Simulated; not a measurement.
## Quasiparticle gap of WSe2 (2H monolayer)

Wanted: the fundamental gap of WSe2 (2H monolayer) with a many-body correction, and what it costs.

Main program and level: unnamed code; PBE, then G0W0 on it, plane waves, PAW.

**Experimental background.**

- Gap 2.56 eV: quasiparticle indirect gap, valence K to conduction Q, from tunnelling; electron tunnelling spectroscopy; 4 K; monolayer (encapsulated by h-BN and graphene) (“Spectroscopic studies of atomic defects and bandgap renormalization in semiconducting monolayer transition metal dichalcogenides”, 2019, arxiv:1910.14206).

- Gap 2.07 ± 0.02 eV: quasiparticle gap from STS, corrected for modulation broadening; scanning tunnelling spectroscopy; 5 K; monolayer (MOCVD-grown monolayer on epitaxial graphene) on epitaxial graphene on SiC (“Quantum-Confined Electronic States arising from Moir'e Pattern of MoS2-WSe2 Hetero-bilayers”, 2017, arxiv:1712.00116).

- Gap 1.7 eV: optical gap, neutral exciton X emission from PL; photoluminescence, 532 nm excitation; 180 K; monolayer (exfoliated monolayer, isolated on SiO2 and on 50-layer phosphorene) on SiO2/Si (“Probing interlayer shear thermal deformation in atomically-thin van der Waals layered materials”, 2022, pmc:9271035).

- Gap 1.67 eV: optical gap, main excitonic PL peak; photoluminescence, 450 nm excitation; 300 K; monolayer (CVD-grown monolayer, suspended and contacted on SiNx) (“Sustained Robust Exciton Emission in Suspended Monolayer WSe2 within the Low Carrier Density Regime for Quantum Emitter Applications”, 2024, arxiv:2402.17600).

- Gap 1.83 ± 0.05 eV: quasi-particle gap from STS; scanning tunneling spectroscopy; 300 K; monolayer (MOCVD/CVD-grown monolayer on epitaxial graphene) on epitaxial graphene on 6H-SiC(0001) (“Atomically Thin Resonant Tunnel Diodes built from Synthetic van der Waals Heterostructures”, 2015, arxiv:1503.05592).

This is a selection; 29 further reports are not listed.

### 1. The starting structure

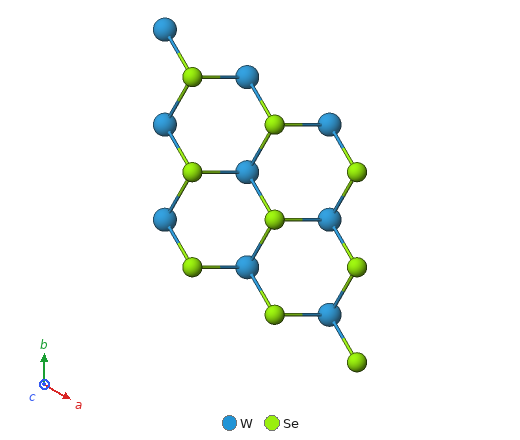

The cell as given, from above (tungsten blue, selenium green). 3×3×1 cells are drawn.

The cell holds 3 atoms: 1 W and 2 Se. Its edges and angles: a = 3.320 Å, b = 3.320 Å, c = 33.900 Å, α = 90.0°, β = 90.0°, γ = 120.0°. Vacuum lies along c.

The start is a generated structure, not a measured one. At the settings of the band run the largest force is still 0.12 eV/Å. Spin-orbit coupling is left out unless a step names it. The Coulomb interaction is cut off across the vacuum.

### 2. Relaxing the structure

Gaps follow bond lengths, so the structure is brought to rest first.

This step: DFT, PBE-D3(BJ), plane waves, PAW; PAW set soft_1.

input.yaml reads:

```yaml
crystal:
  lattice:
    - [3.32, 0.0, 0.0]
    - [-1.66, 2.8752043406, 0.0]
    - [0.0, 0.0, 33.9]
  atoms:
    - { symbol: W, position: [0.3333333333, 0.6666666667, 0.5] }
    - { symbol: Se, position: [0.6666666667, 0.3333333333, 0.5492625369] }
    - { symbol: Se, position: [0.6666666667, 0.3333333333, 0.4507374631] }
  periodic: [true, true, false]
kpoints:
  mp_grid: { grid: [9, 9, 1] }
hamiltonian:
  xc: pbe
  dispersion: d3bj
  pseudopotentials: { kind: paw, paw: { folder: soft_1 } }
scf:
  occupations: { method: fermi_dirac, width: 0.02 }
relax:
  f_tol: 0.01
  max_steps: 100
  cell: {}
```

Launch:

```
$ dft run input.yaml --threads 2 --pin off --max-ram 73728MiB --backend cuda --events-out ev --progress --plain --runs-dir out --devices 1 --max-vram 13GiB
```

Numbers of over 12 decimals in the logs are rounded to 6 here.

What it wrote:

```text
GPUs: using 1 of 1 available (devices: 1).
Engine: dft, x86_64-unknown-linux-gnu
Pseudopotentials: kind: paw
Pseudopotential: W, paw, valence charge 14, recommended cutoff 420 eV (normal), soft_1/W.paw
Pseudopotential: Se, paw, valence charge 16, recommended cutoff 420 eV (normal), soft_1/Se.paw
Functional definition: PBE
  parameter kappa = 0.804
  parameter beta = 0.066725
  exchange = pbe_x(kappa = kappa, mu = beta*pi^2/3)
  correlation = pbe_c(beta = beta)
device memory: the entry about to start is reckoned to put 2.0 GiB on a device that reports 47.3 GiB free (of which the cap on the GPU budget leaves the run 13.0 GiB)
GPU FFT provider: cuFFT
GPU libraries: cuBLAS 13.8.2, cuFFT 12.4.0, cuSOLVER 12.3.4
Crystal: 3 atoms, lattice volume = 323.598 Å³
Basis set: ecut = 420 eV, 6437 PW (Γ), exchange–correlation on 48×48×480 points (8 copies of the dense FFT grid, shifted against one another)
Bands: 28, of which v1, the nominal top of the filled ones, is band 23 counted from 1 (22 counted from 0)
Symmetry: 12 space group operations
Space group: P-6m2 (ITA 187), of the structure as read, at distance tolerance 6.9e-5 Å
k-points: 12 of 81 (time reversal used)
Non-local potential: W, projectors of the file, l = 0: 3, l = 1: 2, l = 2: 2, l = 3: 1
Non-local potential: Se, projectors of the file, l = 0: 2, l = 1: 2, l = 2: 3, l = 3: 1
PAW form: soft (Blöchl's): semilocal exchange-correlation on the pseudo side does not see the compensation charge
PAW one-centre angular grid: W, 590 points (default); XC on 64 Gauss nodes
PAW one-centre angular grid: Se, 590 points (default); XC on 64 Gauss nodes
Initial density: superposition of atomic densities (neutral atoms: chi_scale 0, normalization atom)
Initial wavefunctions: pseudopotential atomic-orbital guess
GPU buffer pool allocated for 138240 grid points (all kernels)
GPU transforms: local potential and band sums: pruned to the plane-wave sphere, on 24×24×225
Functional: x = pbe(κ = 0.804, μ = 0.219515), c = pbe(β = 0.066725)
iter 1 solved again at ethr=2.19e-3 eV; its pass at ethr=3.10e-3 eV (dr2=1.01e0 eV) is discarded
SCF iter   1: F=—  HF=-21327.050175 eV  |F-HF|=—  |Δ(HF+E_count)|=         —  Δρ=1.50e-2  dr2=1.01e0  ethr=2.19e-3  ⟨swp⟩=1.8  Hψ=2922  notcnv=0
preconditioner: auto → Resta (q_TF=auto, 1.971 Å⁻¹)  ε∞=2.0  [insulator: Δε(μ)=1.461 eV  Ē_g=8.969 eV  σ=0.020 eV  W_gap=1.00  n_scr=20 (ndim 8)  ℏωp=8.8 eV  f_vac=0.784  D(μ)=0.00/eV (n_scr^D=0)  ε∞_Penn≈2.0  vacuum switching on, ρ_ref=5.8e-3 e/Å³]
SCF iter   2: F=—  HF=-21326.793051 eV  |F-HF|=—  |Δ(HF+E_count)|=   2.57e-1  Δρ=7.36e-3  dr2=1.39e-1  ethr=2.19e-3  ⟨swp⟩=3.2  Hψ=1015  notcnv=0  defer=12
SCF iter   3: F=—  HF=-21326.787142 eV  |F-HF|=—  |Δ(HF+E_count)|=   5.91e-3  Δρ=3.71e-3  dr2=1.44e-1  ethr=3.02e-4  ⟨swp⟩=3.9  Hψ=722  notcnv=0  defer=12
SCF iter   4: F=—  HF=-21326.768144 eV  |F-HF|=—  |Δ(HF+E_count)|=   1.90e-2  Δρ=1.60e-3  dr2=1.32e-2  ethr=3.02e-4  ⟨swp⟩=2.7  Hψ=533  notcnv=0  defer=12
SCF iter   5: F=—  HF=-21326.767466 eV  |F-HF|=—  |Δ(HF+E_count)|=   6.78e-4  Δρ=4.36e-4  dr2=9.56e-4  ethr=2.86e-5  ⟨swp⟩=3.1  Hψ=590  notcnv=0  defer=12
SCF iter   6: F=—  HF=-21326.767598 eV  |F-HF|=—  |Δ(HF+E_count)|=   1.32e-4  Δρ=1.28e-4  dr2=2.88e-5  ethr=2.08e-6  ⟨swp⟩=2.9  Hψ=596  notcnv=0  defer=12
SCF iter   7: F=—  HF=-21326.767713 eV  |F-HF|=—  |Δ(HF+E_count)|=   1.15e-4  Δρ=3.14e-5  dr2=3.41e-6  ethr=6.27e-8  ⟨swp⟩=4.0  Hψ=710  notcnv=0  defer=12
SCF iter   8: F=—  HF=-21326.767712 eV  |F-HF|=—  |Δ(HF+E_count)|=   5.98e-7  Δρ=1.28e-5  dr2=3.88e-7  ethr=7.40e-9  ⟨swp⟩=3.8  Hψ=756  notcnv=0  defer=12
SCF iter   9: F=-21326.767712 eV  HF=-21326.767712 eV  |F-HF|=8.27e-9  |Δ(HF+E_count)|=   4.04e-8  Δρ=1.58e-6  dr2=5.27e-9  ethr=2.17e-10  ⟨swp⟩=7.2  Hψ=1576  notcnv=0
SCF 1 converged in 9 iterations: F = -21326.767712 eV  dr2 = 5.27e-9
  greatest PAW one-centre occupation: 1.000 electrons in one spin orbital (limit 2), on the Se atom at site 2 (counted from 0), in its partial waves of l = 2
relax step   1: F+E_penalty+E_count = -21326.76771247 eV  Δ(F+E_penalty+E_count) = +0.000e0 eV  max|allowed force component| = 3.257e-2 eV/Å  Δτ_max = 0.0000 Å  P = -1.430 N/m  Ω = 323.598 Å³  fix = [c, alpha, beta]  reactions: c -0.000 N/m  (9 SCF iters, dr2 threshold 1.00e-7 eV, accepted)
[...]
relax step   2: F+E_penalty+E_count = -21326.77375002 eV  Δ(F+E_penalty+E_count) = -6.038e-3 eV  max|allowed force component| = 1.735e-1 eV/Å  Δτ_max = 0.0308 Å  P = +0.367 N/m  Ω = 313.816 Å³  energy of the carried Pulay correction = +4.341e-4 eV  fix = [c, alpha, beta]  reactions: c +0.000 N/m  (7 SCF iters, dr2 threshold 3.00e-7 eV, accepted)
[...]
relax step   3: F+E_penalty+E_count = -21326.77667630 eV  Δ(F+E_penalty+E_count) = -2.926e-3 eV  max|allowed force component| = 1.134e-1 eV/Å  Δτ_max = 0.0215 Å  P = +0.374 N/m  Ω = 316.328 Å³  energy of the carried Pulay correction = +3.214e-4 eV  fix = [c, alpha, beta]  reactions: c +0.000 N/m  (6 SCF iters, dr2 threshold 3.00e-7 eV, accepted)
[...]
relax step   4: F+E_penalty+E_count = -21326.77745464 eV  Δ(F+E_penalty+E_count) = -7.783e-4 eV  max|allowed force component| = 9.279e-4 eV/Å  Δτ_max = 0.0055 Å  P = +0.021 N/m  Ω = 316.816 Å³  energy of the carried Pulay correction = +2.996e-4 eV  fix = [c, alpha, beta]  reactions: c +0.000 N/m  (5 SCF iters, dr2 threshold 3.00e-7 eV, accepted)
[...]
relax step   5: F+E_penalty+E_count = -21326.77716646 eV  Δ(F+E_penalty+E_count) = +2.882e-4 eV  max|allowed force component| = 1.157e-3 eV/Å  Δτ_max = 0.0000 Å  P = +0.020 N/m  Ω = 316.816 Å³  fix = [c, alpha, beta]  reactions: c +0.000 N/m  stress off target by 2.01e-2 N/m on what of the cell is left free  SCF on the basis re-selected at this cell (its energy is not comparable with the rows above)  (6 SCF iters)
basis re-selected at this cell: Δ(F+E_penalty+E_count) = +2.882e-4 eV, ΔP = -0.001 N/m vs the last step (what re-selecting the basis moved, of the pressure what is left beyond the Pulay correction that the steps carried, after the strain that the cell walked since its last selection, with what the two solves' SCF thresholds leave and, on support functions, any second-order correction that the steps lacked; it is no m [...]
SCF converged after 6 iterations
Free energy (F): -21326.777166 eV
Harris-Foulkes:  -21326.777166 eV  (|F-HF|=8.37e-11)
Internal energy: -21326.777166 eV  (E = F + TS)
E sigma→0 (E₀):  -21326.777166 eV
Fermi energy:    -4.222283 eV
--- Per-component energies (eV) ---
  E_band       = -1655.632206
  E_kinetic    = 644.211009
  E_local      = -144265.199386  (includes V_loc(G=0)·N_el)
  E_nonlocal   = -733.820562
  E_hartree    = 71824.965602
  E_xc         = -438.533200
  E_vxc        = -413.023976  (∫ρ·V_xc dr)
  E_paw        = -12837.528112  (= ΣΔE_a)
  E_vpaw       = -537.729503  (= ΣTr[D̂ρ^β])
  E_aug_tail   = -0.000615  (compensation charges beyond the density's cutoff)
  E_ewald      = 64480.139851
  E_disp       = -1.011753  (pairwise vdW)
  E_smearing   = -0.000000  (= −TS)
  E_closure    = 0.000000  (closes the sum)
  Σ components = -21326.777166   (vs F -21326.777166, Δ=0.00e0)
--- Forces (eV/Å), atoms counted from 1 ---
  atom   1  W      0.00000000     0.00000000     0.00000000
  atom   2  Se     0.00000000    -0.00000000     0.00115706
  atom   3  Se    -0.00000000    -0.00000000    -0.00115706
  max |Σ_I F_I| component: 5.55e-17 eV/Å
--- 2D stress c σ (N/m, compression-positive) ---
        0.020066      -0.000000       0.000000
        0.000000       0.020066       0.000000
        0.000000       0.000000       0.000000
  P = ½ c Tr σ = 0.0201 N/m
--- Band table (eV; the first three rows and the last of 12) ---
  k-point 0: bands = [... 19 lower, -7.3215, -6.2228, -6.2228, -5.4843, -2.0637, -2.0637, -1.9124, -1.9124, ... 1 higher]
  k-point 1: bands = [... 19 lower, -7.1741, -6.5255, -6.2386, -5.5372, -2.6021, -2.4145, -2.1411, -1.7614, ... 1 higher]
  k-point 2: bands = [... 19 lower, -7.1353, -6.7152, -6.6419, -5.8977, -3.1509, -2.5528, -2.3832, -1.2079, ... 1 higher]
  k-point 11: bands = [... 19 lower, -8.8011, -8.3904, -7.4617, -5.0559, -3.3812, -2.2804, -1.5280, -0.0528, ... 1 higher]
--- Relaxed structure (4 steps of the walk, 4 accepted, 1 SCFs on fresh bases) ---
  F+E_penalty+E_count = -21326.77716646 eV   max|allowed force component| = 1.157e-3 eV/Å   (the final SCF, on the basis selected at the relaxed cell)
  cell:  # Å, volume = 316.8158 Å³
    - [3.285022, 0, 0]
    - [-1.642511, 2.844912, 0]
    - [0, 0, 33.9]
  atoms:
    - { symbol: W, position: [0.333333, 0.666667, 0.5] }
    - { symbol: Se, position: [0.666667, 0.333333, 0.549698] }
    - { symbol: Se, position: [0.666667, 0.333333, 0.450302] }
```

Wall time 8.3 s (1 × NVIDIA H100 80GB HBM3 (shared by 6 runs) with 2 threads of AMD EPYC 7R13 (Zen 3), shared host); peak memory 1 GiB; 6.2 s of CPU time.

The steps of the relaxation:

```tsv
step	energy less that of the first step (eV)	largest force component (eV/Å)	volume (Å³)
1	0.0000	0.0326	323.60
2	-0.0060	0.1735	313.82
3	-0.0090	0.1134	316.33
4	-0.0097	0.0009	316.82
5*	-0.0095	0.0012	316.82
```

Relaxation steps marked * repeat the geometry before them on a plane-wave basis chosen anew for their cell, so energy and pressure can jump there.

Forces are held to the 12 operations that the run works with; a distortion that breaks them can't arise in this run.

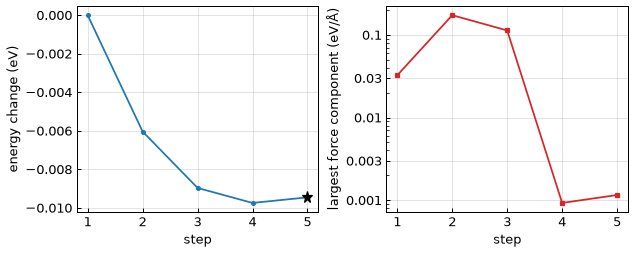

Energy and largest force along the relaxation. Stars mark steps on a basis chosen anew.

```tsv
cell as run	before	after	change
a (Å)	3.320	3.285	-1.1 %
b (Å)	3.320	3.285	-1.1 %
```

The atoms that moved most (Å, along periodic axes as changes of fractional coordinates times the final cell, across vacuum about the mean position):

```tsv
atom	dx	dy	dz	length
Se3	0.000	0.000	-0.015	0.015
Se2	0.000	0.000	0.015	0.015
```

The relaxed structure:

```cif
data_structure
_symmetry_space_group_name_H-M 'P 1'
_symmetry_Int_Tables_number 1
_cell_length_a 3.2850
_cell_length_b 3.2850
_cell_length_c 33.9000
_cell_angle_alpha 90.000
_cell_angle_beta 90.000
_cell_angle_gamma 120.000
_cell_volume 316.82
loop_
_atom_site_label
_atom_site_type_symbol
_atom_site_fract_x
_atom_site_fract_y
_atom_site_fract_z
_atom_site_occupancy
W1 W 0.33333 0.66667 0.50000 1
Se2 Se 0.66667 0.33333 0.54970 1
Se3 Se 0.66667 0.33333 0.45030 1
```

### 3. Bands along the symmetry lines

Levels along a band path, at the cheap level, show where the edges lie and whether the meshes to come will hold them.

This step: DFT, PBE, plane waves, PAW; PAW set soft_1.

The cell differs from the one that the last finished run ended in (c 33.900 → 29.900 Å).

input.yaml reads:

```yaml
crystal:
  lattice:
    - [3.2850216568, 0.0, 0.0]
    - [-1.6425108284, 2.8449122068, 0.0]
    - [0.0, 0.0, 29.9]
  atoms:
    - { symbol: W, position: [0.3333333333, 0.6666666667, 0.5] }
    - { symbol: Se, position: [0.6666666667, 0.3333333333, 0.5563468732] }
    - { symbol: Se, position: [0.6666666667, 0.3333333333, 0.4436531268] }
  periodic: [true, true, false]
kpoints:
  mp_grid: { grid: [6, 6, 1] }
  band_path:
    path:
      - [0, 0, 0]
      - [0.5, 0, 0]
      - [0.3333333333333, 0.3333333333333, 0]
      - [0, 0, 0]
    npoints: 10
hamiltonian:
  xc: pbe
  pseudopotentials: { kind: paw, paw: { folder: soft_1 } }
scf:
  occupations: { method: fermi_dirac, width: 0.02 }
  n_extra_bands: 5
output:
  eigenvalues: true
  forces: true
  stress: true
  write_density: true
  write_potential: true
  elf: true
  volumetric_format: npy
```

What it wrote:

```text
[...]
GPUs: using 1 of 1 available (devices: 1).
[...]
GPU FFT provider: cuFFT
GPU libraries: cuBLAS 13.8.2, cuFFT 12.4.0, cuSOLVER 12.3.4
Crystal: 3 atoms, lattice volume = 279.433 Å³
Basis set: ecut = 420 eV, 5559 PW (Γ), exchange–correlation on 48×48×400 points (8 copies of the dense FFT grid, shifted against one another)
Bands: 28, of which v1, the nominal top of the filled ones, is band 23 counted from 1 (22 counted from 0)
Symmetry: 12 space group operations
[...]
k-points: 7 of 36 (time reversal used)
[...]
GPU buffer pool allocated for 115200 grid points (all kernels)
[...]
SCF iter   8: F=-21325.762971 eV  HF=-21325.762971 eV  |F-HF|=2.52e-8  |Δ(HF+E_count)|=   2.25e-7  Δρ=4.91e-6  dr2=6.85e-8  ethr=2.17e-10  ⟨swp⟩=26.6  Hψ=2474  notcnv=0
SCF 1 converged in 8 iterations: F = -21325.762971 eV  dr2 = 6.85e-8
[...]
NSCF: frozen V_eff on 31 k-points, pencils in batches of 32, up to order 124
WARN: The input density's exchange-correlation potential varies sharply where the density is thin. Do not read a vacuum level from v_tot or v_xc, or from such a field of the output density. On a cell that repeats whose density bears no net charge and no dipole along the vacuum's axis use v_es (v_loc + v_h of the components); under efield.dipole_correction with no amplitude use v_es + v_field, which holds any external [...]
SCF converged after 8 iterations
Free energy (F): -21325.762971 eV
[...]
Internal energy: -21325.762971 eV  (E = F + TS)
E sigma→0 (E₀):  -21325.762971 eV
Fermi energy:    -4.239576 eV
[...]
--- Forces (eV/Å), atoms counted from 1 ---
  atom   1  W      0.00000000     0.00000000     0.00000000
  atom   2  Se    -0.00000000     0.00000000     0.11552497
  atom   3  Se    -0.00000000     0.00000000    -0.11552497
  max |Σ_I F_I| component: 2.78e-17 eV/Å
--- 2D stress c σ (N/m, compression-positive) ---
        1.824497       0.000000       0.000000
       -0.000000       1.824497       0.000000
        0.000000       0.000000       0.000000
  P = ½ c Tr σ = 1.8245 N/m
--- Band table (eV; the first three rows and the last of 7) ---
  k-point 0: bands = [... 19 lower, -7.3205, -6.2215, -6.2215, -5.4832, -2.0622, -2.0622, -1.9105, -1.9105, ... 1 higher]
  k-point 1: bands = [... 19 lower, -6.9659, -6.8195, -6.3931, -5.6633, -2.9760, -2.5010, -2.3518, -1.4801, ... 1 higher]
  k-point 2: bands = [... 19 lower, -7.6756, -7.0684, -6.3146, -6.2190, -2.9264, -2.7262, -1.8160, -0.8175, ... 1 higher]
  k-point 6: bands = [... 19 lower, -8.7996, -8.3892, -7.4604, -5.0532, -3.3797, -2.2789, -1.5254, -0.0513, ... 1 higher]
```

Run time: 4.4 s. Hardware: 1 × NVIDIA H100 80GB HBM3 (shared by 6 runs) with 2 threads; peak memory 1 GiB.

The column dr2 measures how far the density is from self-consistency, as an energy; F and HF (Harris–Foulkes) agree once it is small.

This step gave:

```
filled bands                    : 23
gap                             : 1.651 eV
valence top at                  : K
conduction bottom at            : k = (0.167, 0.167, 0.000)
least direct gap                : 1.674 eV
cell height                     : 29.9 Å
thickness between outer atoms   : 3.370 Å
ionisation potential (top face) : 5.053 eV
electron affinity (top face)    : 3.402 eV
```

The gap is indirect, with the least direct gap 0.02 eV higher.

The electronic bands at the labelled points (eV, zero at the top of the highest nominally filled band):

```tsv
point	band 20	band 21	band 22	band 23	band 24	band 25	band 26	band 27
Γ	-2.27	-1.17	-1.17	-0.43	2.99	2.99	3.14	3.14
M	-2.96	-2.22	-1.02	-0.87	2.48	2.80	3.72	4.41
K	-3.75	-3.34	-2.41	0.00	1.67	2.77	3.53	5.00
Γ	-2.27	-1.17	-1.17	-0.43	2.99	2.99	3.14	3.14
```

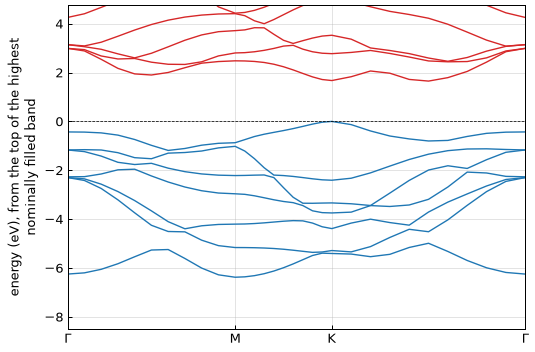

Electronic bands along the path; lines of filled and empty bands in two colours.

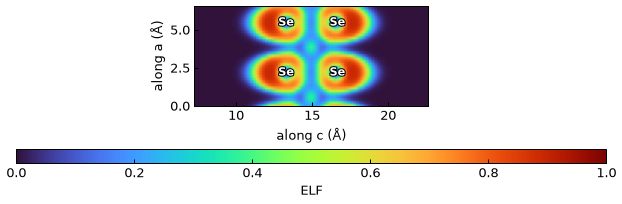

ELF in the ca plane at fractional y = 0.333, with atoms of Se within 0.2 Å of it. It is the smooth field of the valence electrons, not physical close to the nuclei. The far vacuum is left out of the map.

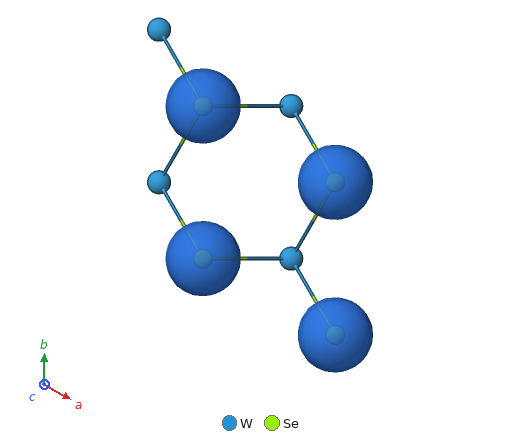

Surface of ELF = 0.81. 2×2×1 cells are drawn.

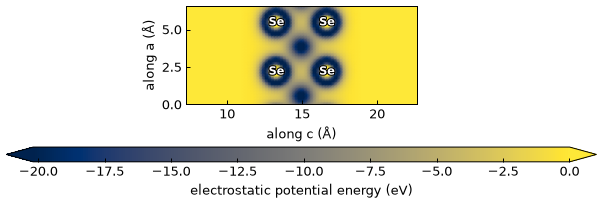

Electrostatic potential energy in the ca plane at fractional y = 0.333, with atoms of Se within 0.2 Å of it. With pseudopotentials it is smooth inside the atoms' cores, unlike the true potential. The far vacuum is left out of the map.

(Part 1 of 2 ends here.)

[Paths, hosts, dates, memory and timing lines, banners, echoed tables and standing remarks are left out of the program output.]

[Logs are printed without paths, hosts, clocks, repeated set-up lines and the standing remarks that a program may print on its own settings, such as how far it seeks lower states.]

[Runs of the session that timed out or met a known fault of the program may be left out.]

[Cells called generated may have been cut or substituted from an entry of the Crystallography Open Database or the Materials Project.]

[Hosts, paths, dates, database ids (printed as entryN), source tags and the programs' standing remarks are cut or masked in the printed files.]
